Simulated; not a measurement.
## MoP: single-point calculation

MoP (16 atoms in the cell), computed with DFT, PBE, plane waves, PAW, no spin polarisation.

The structure derives from an entry of the Crystallography Open Database. Figures and captions count atoms from 1; the log counts them from 0 in places.

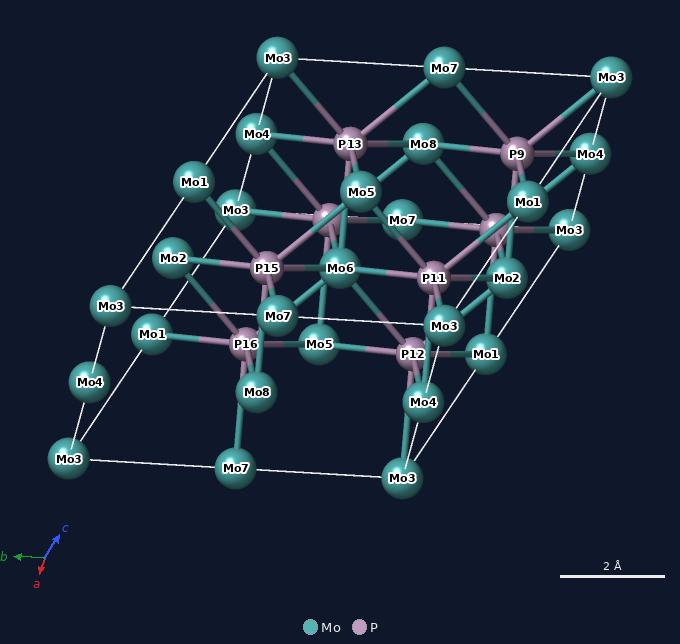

Figure 1. The structure (ball-and-stick view of the cell of the calculation, seen at an oblique angle; atoms are numbered from 1 in the order of the input). An atom can appear more than once, as a periodic image. Near neighbours in the periodic cell (some may lie outside the picture): Mo has 6 P at 2.46 Å; P has 6 Mo at 2.46 Å.

The input
```yaml
crystal:
  lattice:
    - [0.0, 0.0, 6.3904533199]
    - [-3.241043107, -5.6136513309, 0.0]
    - [6.482086214, 1.0e-10, 0.0]
  atoms:
    - { symbol: Mo, position: [0.0, 0.0, 0.5] }
    - { symbol: Mo, position: [0.5, 0.0, 0.5] }
    - { symbol: Mo, position: [0.0, 0.0, 0.0] }
    - { symbol: Mo, position: [0.5, 0.0, 0.0] }
    - { symbol: Mo, position: [0.0, 0.5, 0.5] }
    - { symbol: Mo, position: [0.5, 0.5, 0.5] }
    - { symbol: Mo, position: [0.0, 0.5, 0.0] }
    - { symbol: Mo, position: [0.5, 0.5, 0.0] }
    - { symbol: P, position: [0.25, 0.1666666667, 0.8333333333] }
    - { symbol: P, position: [0.75, 0.1666666667, 0.8333333333] }
    - { symbol: P, position: [0.25, 0.1666666667, 0.3333333333] }
    - { symbol: P, position: [0.75, 0.1666666667, 0.3333333333] }
    - { symbol: P, position: [0.25, 0.6666666667, 0.8333333333] }
    - { symbol: P, position: [0.75, 0.6666666667, 0.8333333333] }
    - { symbol: P, position: [0.25, 0.6666666667, 0.3333333333] }
    - { symbol: P, position: [0.75, 0.6666666667, 0.3333333333] }
basis:
  ecutwfc: 420
  xc_grid: 2
  precision: f64
kpoints:
  mp_grid: { grid: [6, 7, 7], shift: [0.5, 0.0, 0.0] }
hamiltonian:
  xc: pbe
scf:
  occupations: { method: gaussian, width: 0.1 }
  eigensolver: { kind: davidson }
output:
  forces: true
  eigenvalues: true
  stress: true
```

Hardware: 4 threads of Intel Xeon @ 2.50GHz (Skylake/Cascade Lake), 189 GiB of memory available, shared host.

Launch command:
```bash
dft run input.yaml --threads 4 --pin off --max-ram 10240MiB --backend cpu --events-out ev --progress --plain --runs-dir out
```

The program's output
```
Engine: dft, x86_64-unknown-linux-gnu
Pseudopotentials: kind: paw
Pseudopotential: Mo, paw, valence charge 14, recommended cutoff 420 eV (normal), Mo.paw
Pseudopotential: P, paw, valence charge 5, recommended cutoff 420 eV (normal), P.paw
Functional definition: PBE
  parameter kappa = 0.804
  parameter beta = 0.06672455060314922
  exchange = pbe_x(kappa = kappa, mu = beta*pi^2/3)
  correlation = pbe_c(beta = beta)
Crystal: 16 atoms, lattice volume = 232.537 Å³
Basis set: ecut = 420 eV, 4545 PW (Γ), exchange–correlation on 90×90×90 points (8 copies of the dense FFT grid, shifted against one another)
Bands: 92, of which v1, the nominal top of the filled ones, is band 76 counted from 1 (75 counted from 0)
Symmetry: 96 space group operations
Space group: P-6m2 (ITA 187), of the structure as read, at distance tolerance 6.1e-5 Å
k-points: 24 of 294 (time reversal used)
Non-local potential: Mo, projectors of the file, l = 0: 3, l = 1: 2, l = 2: 2, l = 3: 1
Non-local potential: P, projectors of the file, l = 0: 2, l = 1: 2, l = 2: 2
PAW form: soft (Blöchl's): semilocal exchange-correlation on the pseudo side does not see the compensation charge
PAW one-centre angular grid: Mo, 590 points (default); XC on 64 Gauss nodes
PAW one-centre angular grid: P, 110 points (default); XC on 64 Gauss nodes
Initial density: superposition of atomic densities (neutral atoms: chi_scale 0, normalization atom), corrected by the library's trained network
Initial wavefunctions: pseudopotential atomic-orbital guess
Functional: x = pbe(κ = 0.804, μ = 0.2195149727645171), c = pbe(β = 0.06672455060314922)
SCF iter   1: F=—  HF=-45704.557234 eV  |F-HF|=—  |Δ(HF+E_count)|=         —  Δρ=6.72e-3  dr2=4.25e-2  ethr=1.77e-3  ⟨swp⟩=6.1  Hψ=9011  notcnv=0
preconditioner: auto → Kerker (q_TF=auto, 2.542 Å⁻¹)  [metal: Δε(μ)=0.063 eV  Ē_g=6.705 eV  σ=0.100 eV  W_gap=0.32  n_scr=70 (ndim 8)  ℏωp=22.8 eV  f_vac=0.000  D(μ)=4.98/eV (n_scr^D=28)]
SCF iter   2: F=—  HF=-45704.569826 eV  |F-HF|=—  |Δ(HF+E_count)|=   1.26e-2  Δρ=3.93e-3  dr2=1.59e-2  ethr=2.79e-5  ⟨swp⟩=3.5  Hψ=4294  notcnv=0  defer=1
iter 3 solved again at ethr=1.41e-7 eV; its pass at ethr=1.05e-5 eV (dr2=2.14e-4 eV) is discarded
SCF iter   3: F=—  HF=-45704.575329 eV  |F-HF|=—  |Δ(HF+E_count)|=   5.50e-3  Δρ=3.72e-4  dr2=2.39e-4  ethr=1.41e-7  ⟨swp⟩=4.2  Hψ=9759  notcnv=0  defer=2
SCF iter   4: F=—  HF=-45704.575299 eV  |F-HF|=—  |Δ(HF+E_count)|=   2.99e-5  Δρ=8.03e-5  dr2=2.20e-5  ethr=1.41e-7  ⟨swp⟩=3.2  Hψ=4765  notcnv=0  defer=2
SCF iter   5: F=—  HF=-45704.575295 eV  |F-HF|=—  |Δ(HF+E_count)|=   4.14e-6  Δρ=2.56e-5  dr2=1.72e-6  ethr=1.45e-8  ⟨swp⟩=3.2  Hψ=4803  notcnv=0  defer=3
SCF iter   6: F=-45704.575295 eV  HF=-45704.575295 eV  |F-HF|=4.90e-9  |Δ(HF+E_count)|=   8.03e-8  Δρ=4.21e-6  dr2=3.28e-8  ethr=1.13e-9  ⟨swp⟩=4.1  Hψ=4960  notcnv=0  defer=2
SCF 1 converged in 6 iterations: F = -45704.575295 eV  dr2 = 3.28e-8
  Residual-converged pass: ⟨swp⟩=3.6  Hψ=5317  notcnv=0  max |occ|·‖R‖ = 6.5e-6 eV (tolerance 6.7e-6 eV)  dr2=3.42e-8  dr2_onsite=9.88e-10  max |Δocc| = 3.5e-9
  greatest PAW one-centre occupation: 0.998 electrons in one spin orbital (limit 2), on the Mo atom at site 7 (counted from 0), in its partial waves of l = 0
```

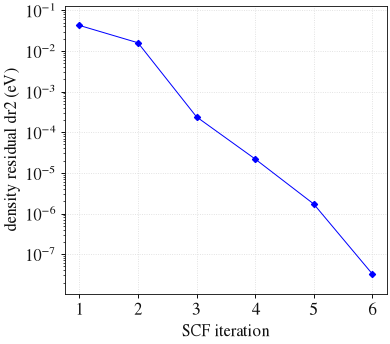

Figure 2. Convergence of the self-consistent field: density residual dr2 against the SCF iteration. The residual falls at every step.

```
SCF converged after 6 iterations
Free energy (F): -45704.575295 eV
Harris-Foulkes:  -45704.575295 eV  (|F-HF|=4.90e-9)
Internal energy: -45704.550623 eV  (E = F + TS)
E sigma→0 (E₀):  -45704.562959 eV
Entropy (-TS):   -0.024672 eV (-1.542 meV/atom)
Fermi energy:    17.012204 eV
--- Per-component energies (eV) ---
  E_band       = -536.331110
  E_kinetic    = 4132.932725
  E_local      = -8280.140529  (includes V_loc(G=0)·N_el)
  E_nonlocal   = 1409.843060
  E_hartree    = 2878.486759
  E_xc         = -1977.905770
  E_vxc        = -2342.904987  (∫ρ·V_xc dr)
  E_paw        = -30166.212484  (= ΣΔE_a)
  E_vpaw       = -1213.029621  (= ΣTr[D̂ρ^β])
  E_aug_tail   = 0.000425  (compensation charges beyond the density's cutoff)
  E_ewald      = -13701.554810
  E_smearing   = -0.024672  (= −TS)
  E_closure    = -0.000000  (closes the sum)
  Σ components = -45704.575295   (vs F -45704.575295, Δ=0.00e0)
--- Forces (eV/Å), atoms counted from 1 ---
  atom   1  Mo     0.00000000     0.00000000    -0.00000000
  atom   2  Mo     0.00000000     0.00000000    -0.00000000
  atom   3  Mo    -0.00000000     0.00000000     0.00000000
  atom   4  Mo    -0.00000000     0.00000000     0.00000000
  atom   5  Mo    -0.00000000     0.00000000     0.00000000
  atom   6  Mo    -0.00000000     0.00000000     0.00000000
  atom   7  Mo    -0.00000000     0.00000000    -0.00000000
  atom   8  Mo    -0.00000000     0.00000000     0.00000000
  atom   9  P      0.00000000     0.00000000    -0.00000000
  atom  10  P      0.00000000     0.00000000    -0.00000000
  atom  11  P      0.00000000    -0.00000000    -0.00000000
  atom  12  P     -0.00000000     0.00000000    -0.00000000
  atom  13  P      0.00000000     0.00000000    -0.00000000
  atom  14  P      0.00000000    -0.00000000    -0.00000000
  atom  15  P      0.00000000     0.00000000    -0.00000000
  atom  16  P     -0.00000000     0.00000000    -0.00000000
  max |Σ_I F_I| component: 4.36e-17 eV/Å
--- Stress (GPa, compression-positive) ---
       -0.077451      -0.000000       0.000000
       -0.000000      -0.077451       0.000000
       -0.000000       0.000000      -0.042321
  P = ⅓ Tr σ = -0.0657 GPa (-0.657 kbar)
--- Band table (eV; the first three rows and the last of 24) ---
  k-point 0: bands = ["-44.1986", "-44.1798", "-44.1687", "-44.1687", "-44.1687", "-44.1508", "-44.1508", "-44.1508", "-18.6207", "-18.5498", "-18.5498", "-18.5498", "-18.4666", "-18.4666", "-18.4666", "-18.4225", "-18.4225", "-18.4225", "-18.3449", "-18.3011", "-18.3011", "-18.3011", "-18.2206", "-18.2206", "-18.2206", "-18.1933", "-18.1933", "-18.1933", "-18.1460", "-18.1460", "-18.1214", "-18.1214", "3.1920", "5.5058", "5.7454", "5.7454", "5.7454", "5.9705", "5.9705", "5.9705", "9.3357", "9.8400", "9.8400", "9.8400", "10.8571", "10.8571", "10.8571", "11.8358", "11.8358", "11.8358", "12.6372", "12.6372", "12.6372", "12.8729", "12.9848", "12.9848", "12.9848", "13.5398", "13.5398", "13.5398", "13.7322", "13.7322", "14.2986", "14.2986", "15.3472", "15.3472", "15.4871", "15.4871", "15.4871", "15.9562", "15.9562", "15.9562", "16.3125", "16.8170", "16.8170", "16.8170", "17.1980", "17.1980", "18.2864", "18.3825", "18.3825", "18.3825", "18.7057", "18.7057", "18.7057", "18.7536", "18.7536", "18.7536", "19.2643", "19.2643", "19.2643", "19.9548"]
  k-point 1: bands = ["-44.1971", "-44.1784", "-44.1702", "-44.1687", "-44.1687", "-44.1522", "-44.1508", "-44.1508", "-18.6172", "-18.5533", "-18.5498", "-18.5498", "-18.4580", "-18.4580", "-18.4512", "-18.4143", "-18.4143", "-18.4079", "-18.3427", "-18.3032", "-18.3011", "-18.3011", "-18.2296", "-18.2296", "-18.2169", "-18.2017", "-18.2017", "-18.1897", "-18.1622", "-18.1497", "-18.1366", "-18.1249", "3.2836", "5.5235", "5.5458", "5.7308", "5.7308", "5.9397", "5.9868", "5.9868", "9.4351", "9.9457", "9.9457", "10.0555", "10.8422", "10.8887", "10.8887", "11.5792", "11.5792", "11.9472", "12.6975", "12.8335", "12.9106", "12.9106", "12.9833", "12.9833", "13.0659", "13.4708", "13.4708", "13.6117", "13.6361", "13.8103", "14.1788", "14.1828", "15.2486", "15.4048", "15.4511", "15.4902", "15.4902", "15.6830", "15.7583", "15.8006", "15.8006", "16.6986", "16.6986", "16.7822", "17.1600", "17.8222", "18.1410", "18.3352", "18.5121", "18.5121", "18.5436", "18.5436", "18.7615", "18.7740", "18.7740", "18.8236", "19.0538", "19.1647", "19.1647", "19.8114"]
  k-point 2: bands = ["-44.1930", "-44.1744", "-44.1744", "-44.1687", "-44.1687", "-44.1563", "-44.1508", "-44.1508", "-18.6074", "-18.5632", "-18.5498", "-18.5498", "-18.4354", "-18.4354", "-18.4076", "-18.3931", "-18.3931", "-18.3668", "-18.3367", "-18.3093", "-18.3011", "-18.3011", "-18.2530", "-18.2530", "-18.2236", "-18.2236", "-18.2076", "-18.2066", "-18.1798", "-18.1791", "-18.1601", "-18.1350", "3.5507", "5.0663", "5.5751", "5.6989", "5.6989", "5.8592", "6.0241", "6.0241", "9.7133", "10.2129", "10.2129", "10.5882", "10.7444", "10.9314", "10.9314", "11.2569", "11.2569", "12.2760", "12.5461", "12.8740", "12.8907", "12.8907", "13.2941", "13.3021", "13.3021", "13.3602", "13.3602", "13.5713", "13.7804", "13.8448", "13.8769", "14.0349", "15.0137", "15.0264", "15.1535", "15.1796", "15.4904", "15.4904", "15.5456", "15.5456", "15.7582", "16.4316", "16.4316", "16.7544", "17.0582", "17.5599", "18.1387", "18.1387", "18.4492", "18.6929", "18.6929", "18.7048", "18.7330", "18.7545", "18.8950", "18.8950", "19.0526", "19.0526", "19.1270", "19.5775"]
  k-point 23: bands = ["-44.1771", "-44.1722", "-44.1712", "-44.1712", "-44.1664", "-44.1664", "-44.1587", "-44.1539", "-18.4913", "-18.4790", "-18.4790", "-18.4527", "-18.4211", "-18.4105", "-18.4105", "-18.3870", "-18.3829", "-18.3721", "-18.3389", "-18.3389", "-18.3292", "-18.3292", "-18.3254", "-18.3164", "-18.2850", "-18.2760", "-18.2055", "-18.2055", "-18.1981", "-18.1981", "-18.1821", "-18.1750", "4.6782", "5.0672", "5.0857", "5.0857", "5.3769", "5.3769", "6.1670", "6.1897", "10.7119", "10.9758", "11.3567", "11.3567", "11.3691", "11.5084", "11.5084", "11.6632", "11.8847", "11.9805", "12.0765", "12.0765", "12.2974", "12.2974", "12.3302", "12.3868", "12.4329", "12.5302", "13.3659", "13.3659", "13.5605", "13.5605", "13.6541", "13.7995", "14.9000", "14.9000", "14.9051", "14.9137", "14.9137", "14.9237", "15.3687", "15.4736", "16.1840", "16.2940", "16.6052", "16.6052", "16.9066", "16.9066", "17.9840", "18.2426", "18.4960", "18.5006", "18.7497", "18.7497", "18.8641", "19.0607", "19.0815", "19.0815", "19.3356", "19.7541", "19.8776", "19.8776"]
```

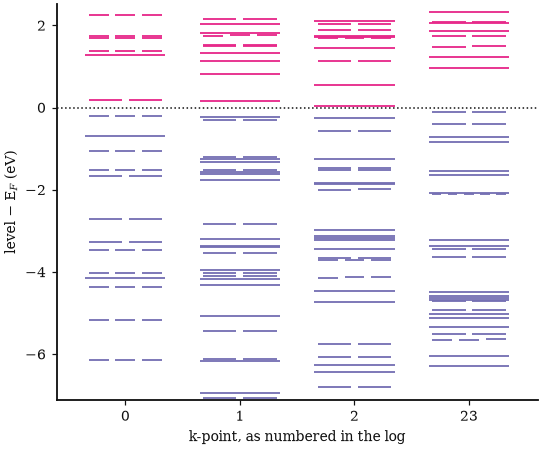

Figure 3. Kohn–Sham levels near the Fermi level (dotted) at the few k-points that the log prints; levels within 0.02 eV of each other stand side by side. The system is metallic on the full mesh.

Results in brief

| quantity | value |
| --- | --- |
| outcome | converged |
| space group (tolerance 0.01 Å) | P-6m2 (187) |
| electrons treated | 152 |
| free energy | −45704.5753 eV |
| Fermi energy | 17.012 eV |
| gap on the k-point mesh | none (metallic) |
| pressure | −0.07 GPa |
| largest force (length of the vector) | under 0.001 eV/Å |
| wall time | 33 s (CPU time 2.1 min) |
| peak memory | 0.91 GiB |

Notes

Settings chosen away from the usual ones: scf.eigensolver.kind set to davidson; basis.precision set to f64.
